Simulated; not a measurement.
# BeH2 (Ibam): V_Be (site 2), q = +1, part 2 of 2

Wanted: the geometry of V_Be (site 2) at charge +1 in BeH2 (Ibam), and the states that it brings. We take a cell of 72 host atoms with 1 Be taken out.

Plane-wave PAW DFT, PBEsol; relaxation and single points of a defect supercell at fixed charge in a uniform background.

So far: The starting structure; Geometry, PBEsol.

## 2. Geometry, PBEsol (continued)

Level of this step: plane-wave PAW DFT, PBEsol; relaxation of all atoms of a defect supercell at fixed charge in a uniform background.

Relaxation path (22 of 27):

```csv
step,energy less that of the first step (eV),largest force component (eV/Å)
1,0.0000,1.2472
2,-1.0723,0.6902
3,-1.5425,0.2314
5,-1.6430,0.0542
6,-1.6474,0.0260
7,-1.6495,0.0210
8,-1.6514,0.0208
10,-1.6613,0.0568
11,-1.6681,0.0481
12,-1.6978,0.0672
13,-1.7287,0.1409
15,-1.9147,0.5143
16,-2.0468,0.4630
17,-2.1131,0.3563
18,-2.1973,0.2184
20,-2.3385,0.1970
21,-2.3899,0.3461
22,-2.4399,0.3464
23,-2.4814,0.1145
25,-2.3646,0.4575
26,-2.4999,0.0387
27,-2.5005,0.0081
```

Relaxation step 25 was tried and not accepted.

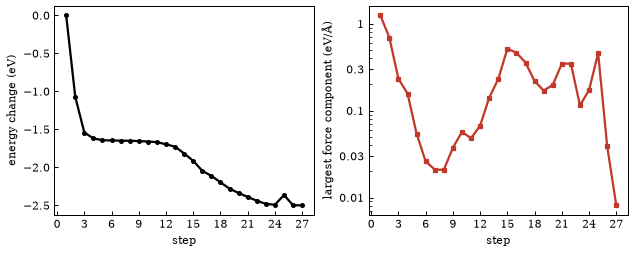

Energy and largest force along the relaxation.

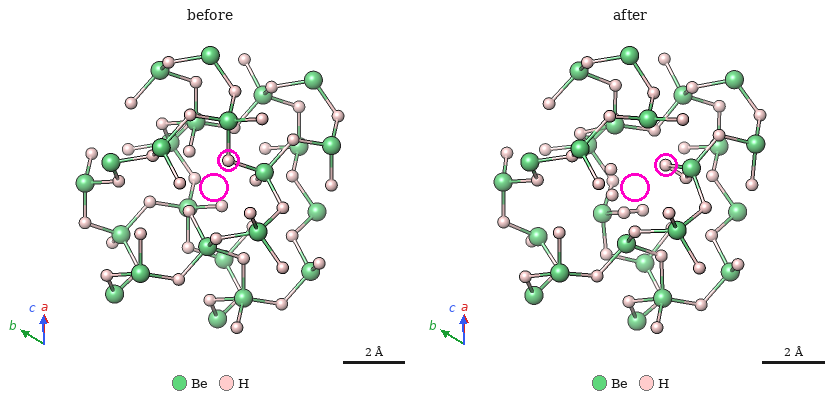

Before and after: the atoms that start within 5 Å of the centre. H43, which moves most, is ringed if it is among them. A ring with no atom in it marks the empty centre.

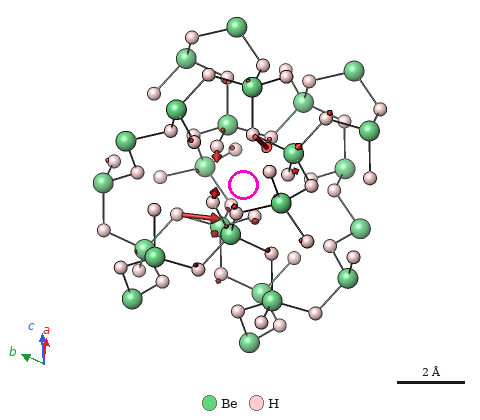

Displacements in the relaxation from the typed sites near the centre, scaled, the mean shift taken out; the longest in the cell stands for 1.86 Å. A ring marks the centre wherever it is empty.

The atoms that moved most (Å, from the sites as typed, ahead of the random displacement, the mean shift of all atoms taken out):

```csv
atom,dx,dy,dz,length
H43,-1.343,-0.385,1.232,1.863
H52,-1.335,0.453,-1.185,1.841
H36,-0.058,-0.470,-0.375,0.604
H27,-0.049,0.474,0.357,0.596
Be20,0.010,-0.292,0.257,0.389
Be12,0.015,0.276,-0.255,0.376
H61,0.074,-0.271,-0.210,0.351
H64,-0.165,0.228,-0.181,0.335
```

The largest force component ends at 0.0081 eV/Å, within the tolerance of 0.02 eV/Å. The energy fell by 2.50 eV, counted from the randomly displaced start.

The atoms nearest to the centre after the run:

```
atom  distance (Å)
 H36         1.016
 H27         1.028
 H52         1.383
 H43         1.408
 H32         1.759
 H64         1.761
Be19         2.330
 Be9         2.340
```

Among the atoms that came to bonding distance: H32–H52 0.81 Å (from 2.38); H64–H43 0.81 Å (from 2.38).

## 3. Single point

The relaxed structure is kept and the sampling changed to a 2×2×2 shifted mesh. This run also reports how far each state near the gap is spread, and the spin density at the nuclei.

The sampling is now a 2×2×2 shifted mesh.

Input file qp1_M3.point/input.yaml:

```yaml
crystal:
  checkpoint: "../qp1_M3.relax.run"
  host: checkpoint
total_charge: 1
basis:
  ecutwfc: 420
  xc_grid: 2
hamiltonian:
  xc: pbesol
kpoints:
  mp_grid: { grid: [2, 2, 2], shift: [0.5, 0.5, 0.5] }
magnetization:
  spin_polarized: true
  initial_magnetization: 3
  spin_locking: { lock_magnetization: hard }
scf:
  occupations: { method: fermi_dirac, width: 0.01 }
  max_iter: 100
output:
  forces: true
  eigenvalues: true
  charged_corrections:
    epsilon: [3.63, 3.74, 3.59]
    static_epsilon: [4.37, 5.16, 5.26]
    defect_position: [0.125, 0.625, 0.875]
  eigenstates: { localisation: true }
  populations: true
  efg: {}
checkpoint:
  read: "../qp1_M3.relax.run"
  write: "../qp1_M3.point.run"
  compress: false
  write_wavefunctions: false
  write_every: 100000
```

Launch:

```sh
dft run input.yaml --threads 4 --pin off --max-ram 7536MiB --backend cpu --events-out ev --progress --plain --runs-dir out
```

Numbers of over 12 decimals in the logs are rounded to 6 here.

Output:

```text
[...]
crystal.checkpoint: the structure is that of <dir>, a `relax` run, at its step 27: its result, under pbesol at a charge of 1 e; 71 atoms read, 0 with a starting moment; crystal.structure_sha256 for this input is
[...]
Crystal: 71 atoms, lattice volume = 527.207 Å³
Basis set: ecut = 420 eV, 10305 PW (Γ), exchange–correlation on 160×120×144 points (8 copies of the dense FFT grid, shifted against one another)
Bands: 119, of which v1, the nominal top of the filled ones, is band 47 counted from 1 (46 counted from 0)
Symmetry: 1 space group operations
[...]
k-points: 4 of 8 (time reversal used)
[...]
Starting moments: Σ|m| = 3 μB on 71 of 71 sites; this step starts from the density that it was given
[...]
iter 1 solved again at ethr=1.74e-6 eV; its pass at ethr=3.10e-3 eV (dr2=1.62e-3 eV) is discarded
[...]
SCF iter   5: F=-2826.758703 eV  HF=-2826.758702 eV  |F-HF|=1.41e-8  |Δ(HF+E_count)|=   3.71e-7  Δρ=7.87e-7 (↑7.87e-7 ↓7.29e-7)  dr2=1.13e-8  dr2_m=8.21e-10  M=3.000 μB ∫|m|=3.117 μB  ethr=1.08e-10  ⟨swp⟩=7.0  Hψ=3682  notcnv=0
SCF 1 converged in 5 iterations: F = -2826.758703 eV  dr2 = 1.13e-8
[...]
SCF converged after 5 iterations
Magnetization: 3.0000 μB (48.0000 up, 45.0000 down)
Absolute magnetization: 3.1173 μB (∫|ρ↑−ρ↓|, with the PAW one-centre terms)
[...]
Per-site moments (μB) at R_I (Å): [(0.00426396, 0.592884), (0.00115569, 0.590606), (0.00388249, 0.592011), [... 68 left out ...]
Free energy (F): -2826.758703 eV
[...]
Internal energy: -2826.758703 eV  (E = F + TS)
E sigma→0 (E₀):  -2826.758703 eV
Fermi energy:    1.617831 (↑ 2.774821, ↓ 0.346652) eV
[...]
--- Forces (eV/Å), atoms counted from 1 ---
  atom   1  Be    -0.00391620     0.01456217     0.01295573
  atom   2  Be    -0.00787327     0.00257664     0.00859987
  [... 6 atoms left out ...]
  atom   9  Be     0.01101904     0.01528304    -0.00433514
  [... 9 atoms left out ...]
  atom  19  Be     0.00192903    -0.06593329     0.02492028
  [... 7 atoms left out ...]
  atom  27  H      0.00196736    -0.01340317     0.01917734
  [... 4 atoms left out ...]
  atom  32  H     -0.00927463    -0.01066571     0.02438720
  [... 3 atoms left out ...]
  atom  36  H      0.02133126     0.03236834    -0.02343723
  [... 6 atoms left out ...]
  atom  43  H      0.00521007     0.01008353    -0.00284284
  [... 1 atom left out ...]
  atom  45  H      0.00674128     0.00975091    -0.00304136
  [... 2 atoms left out ...]
  atom  48  H      0.00025588     0.00693435    -0.00835167
  [... 3 atoms left out ...]
  atom  52  H      0.00057518    -0.01171097    -0.03331436
  [... 11 atoms left out ...]
  atom  64  H     -0.02201308    -0.02354574     0.00634480
  [... 7 atoms left out ...]
  max |Σ_I F_I| component: 4.18e-5 eV/Å
--- PAW observables at the nuclei: V_zz in 10²¹ V/m², potentials from the cell's mean, atoms counted from 1 ---
  [... 16 lines on atoms farther from the defect left out ...]
  atom   9  Be V_zz =    +0.445644   η = 0.2534   by run symmetry: allowed
            electrostatic potential = -235.501199 V   contact ρ = 235.835307 e/Å³   contact ρ_s (e/Å³): all electrons +0.312489, valence +0.363650
  [... 18 lines on atoms farther from the defect left out ...]
  atom  19  Be V_zz =    +0.438123   η = 0.2543   by run symmetry: allowed
[...]
atom  27  H  V_zz =    +1.125268   η = 0.0193   by run symmetry: allowed
[...]
atom  32  H  V_zz =    +1.986480   η = 0.3759   by run symmetry: allowed
[...]
atom  36  H  V_zz =    +1.090406   η = 0.0125   by run symmetry: allowed
[...]
atom  43  H  V_zz =    +1.912574   η = 0.3819   by run symmetry: allowed
[...]
atom  45  H  V_zz =    +1.117838   η = 0.4867   by run symmetry: allowed
[...]
atom  48  H  V_zz =    +1.124318   η = 0.4782   by run symmetry: allowed
[...]
atom  52  H  V_zz =    +1.911544   η = 0.4042   by run symmetry: allowed
[...]
atom  64  H  V_zz =    +1.968670   η = 0.3976   by run symmetry: allowed
[...]
F Makov-Payne    = n/a  (the rows are of the electrons' constant alone; dft place-levels tells what screens the charge)
[...]
--- Band table (eV; the first three rows and the last of 8) ---
[...]
[... further k-points left out ...]
--- Löwdin populations: 71 sites ---
  site symbol       q [e]    m [muB]
     0     Be      0.5902     0.0156
     1     Be      0.5846     0.0075
  [... 6 atoms left out ...]
     8     Be      0.6056     0.0815
  [... 9 atoms left out ...]
    18     Be      0.6049     0.0795
  [... 7 atoms left out ...]
    26      H      1.1979     0.2362
  [... 4 atoms left out ...]
    31      H      1.0201     0.0823
  [... 3 atoms left out ...]
    35      H      1.1900     0.2376
  [... 6 atoms left out ...]
    42      H      1.0120     0.0293
  [... 1 atom left out ...]
    44      H      1.5882     0.0037
  [... 2 atoms left out ...]
    47      H      1.5882     0.0034
  [... 3 atoms left out ...]
    51      H      1.0168     0.0276
  [... 11 atoms left out ...]
    63      H      1.0260     0.0820
  [... 7 atoms left out ...]
  spilling = 0.069147 (of n_electrons = 93.000000)
```

It took 34 s on 4 threads of Arm Neoverse V1, shared host; peak memory 1.7 GiB; 2.2 min of CPU time.

In the SCF lines HF is the Harris–Foulkes energy and dr2 the Hartree energy of the density residual, in eV; the loop may stop once dr2 is under the threshold and the program's other checks hold. Hψ counts applications of the Hamiltonian.

Under PBEsol at a 2×2×2 shifted mesh the largest force component on this structure is 0.08 eV/Å.

States next to the filling edge at the first k-point, on the run's own zero (eigenstates.tsv). The participation number counts the atoms that a state is spread over, of 71; bands count from 0.

| spin | band | energy (eV) | occupation | participation | largest share on | share |
| --- | --- | --- | --- | --- | --- | --- |
| down | 39 | -1.756 | 1.00 | 38.6 | H62 | 0.07 |
| down | 40 | -1.682 | 1.00 | 41.4 | H65 | 0.05 |
| down | 41 | -1.639 | 1.00 | 36.6 | H58 | 0.07 |
| down | 42 | -1.591 | 1.00 | 30.5 | H71 | 0.08 |
| down | 43 | -1.517 | 1.00 | 38.4 | H50 | 0.06 |
| down | 44 | -1.282 | 1.00 | 41.2 | H28 | 0.05 |
| down | 45 | 1.980 | 0.00 | 23.4 | Be20 | 0.10 |
| down | 46 | 2.130 | 0.00 | 21.4 | Be12 | 0.11 |
| down | 47 | 2.437 | 0.00 | 13.6 | H27 | 0.15 |
| down | 48 | 4.516 | 0.00 | 63.4 | H48 | 0.03 |
| down | 49 | 4.652 | 0.00 | 62.2 | H51 | 0.03 |
| up | 42 | -1.638 | 1.00 | 27.8 | H37 | 0.09 |
| up | 43 | -1.559 | 1.00 | 37.1 | H50 | 0.06 |
| up | 44 | -1.325 | 1.00 | 39.9 | H28 | 0.05 |
| up | 45 | 0.695 | 1.00 | 16.8 | Be12 | 0.12 |
| up | 46 | 0.846 | 1.00 | 16.5 | Be12 | 0.12 |
| up | 47 | 1.276 | 1.00 | 9.6 | H27 | 0.19 |
| up | 48 | 4.298 | 0.00 | 59.9 | Be23 | 0.04 |
| up | 49 | 4.469 | 0.00 | 58.0 | Be9 | 0.04 |
| up | 50 | 4.662 | 0.00 | 56.9 | H64 | 0.04 |
| up | 51 | 4.723 | 0.00 | 61.0 | Be22 | 0.03 |
| up | 52 | 4.866 | 0.00 | 59.3 | Be12 | 0.04 |

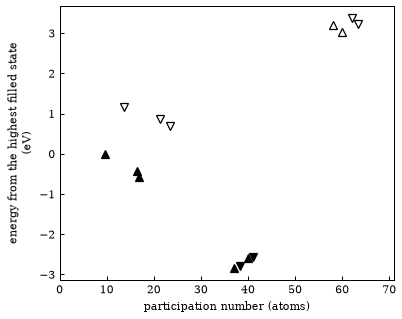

States next to the filling edge at the first k-point: energy against spread. Filled marks are occupied, open marks empty; triangles up and down are the spins.

Under PBEsol at the first k-point of a 2×2×2 shifted mesh, the highest filled state is spin up, spread over 10 of 71 atoms, and the lowest empty one, 0.70 eV above it, is spin down, spread over 23 of 71 atoms.

Löwdin populations of the atoms near the centre, and their excess over far atoms of the same element, which can also hold differences between inequivalent host sites (the log counts sites from 0):

| atom | distance from the centre (Å) | electrons | excess |
| --- | --- | --- | --- |
| H36 | 1.02 | 1.190 | -0.387 |
| H27 | 1.03 | 1.198 | -0.379 |
| H52 | 1.38 | 1.017 | -0.560 |
| H43 | 1.41 | 1.012 | -0.565 |
| H32 | 1.76 | 1.020 | -0.557 |
| H64 | 1.76 | 1.026 | -0.551 |
| Be19 | 2.33 | 0.605 | 0.021 |
| Be9 | 2.34 | 0.606 | 0.022 |

The largest moments in the atoms' spheres: Be12 0.04, Be20 0.04, Be15 0.03, Be23 0.03, H36 0.03, Be9 0.03 μB.

Contact couplings A = (2/3) μ0 ge μB gN μN ρs / (2S h), for each element's most abundant magnetic isotope:

```
atom  isotope  distance from the centre (Å)  contact spin density (e/Å³)  A (MHz)
 H36       1H                          1.02                        0.285     62.9
 H27       1H                          1.03                        0.284     62.6
 H32       1H                          1.76                       0.0900     19.9
 H64       1H                          1.76                       0.0878     19.4
Be12      9Be                          2.80                        0.526    -16.3
Be20      9Be                          2.82                        0.525    -16.3
 Be9      9Be                          2.34                        0.312     -9.7
Be19      9Be                          2.33                        0.311     -9.6
Be23      9Be                          3.88                        0.197     -6.1
Be15      9Be                          3.87                        0.192     -6.0
```

## 4. Results

```
charge                                                                 : +1
total moment                                                           : 3.00 μB, locked in the input
energy over the lowest state of this charge, uncorrected               : 3.40 eV
energy gained in the first finished relaxation of this state as set up : 2.50 eV, from the randomly displaced start
largest displacement from the ideal sites                              : 1.86 Å
atoms nearest to the centre                                            : H 1.02, H 1.03, H 1.38, H 1.41, H 1.76, H 1.76 Å
highest filled state at the first k-point                              : spin up, spread over 10 of 71 atoms
lowest empty state at the first k-point                                : 0.70 eV above it, spin down, spread over 23 of 71 atoms
largest contact hyperfine coupling                                     : 63 MHz (1H, H36)
```

In words: At charge +1 the cell relaxes by 2.50 eV from its start (a figure that depends in part on that start) in its first finished relaxation; after the last one (PBEsol) atoms stand up to 1.86 Å from the ideal sites; at the first k-point the highest filled state is spread over 10 of 71 atoms and the lowest empty one lies 0.70 eV above it. Another run of this charge, with another spin or start, lies 3.40 eV lower under PBEsol at a 2×2×2 shifted mesh, so this is not the ground state. The energy fell by 2.500 eV from the randomly displaced start; against the sites as typed, H43 ends farthest off, by 1.86 Å, once the mean shift is taken out. What this leaves open: the images are only 8.0 Å apart; PBEsol makes the gap too small and tends to spread out bound carriers.

[Logs are printed without paths, hosts, clocks, repeated set-up lines and the standing remarks that a program may print on its own settings, such as how far it seeks lower states.]

[Hosts, paths, dates, database ids (printed as entryN), source tags and the programs' standing remarks are cut or masked in the printed files.]

[A defect's name tells the site on which it was built; relaxed atoms can leave that site.]

[For some hosts the program warned that the k-mesh of the response run may be too coarse for force constants and the static dielectric constant; such warnings are not shown here.]
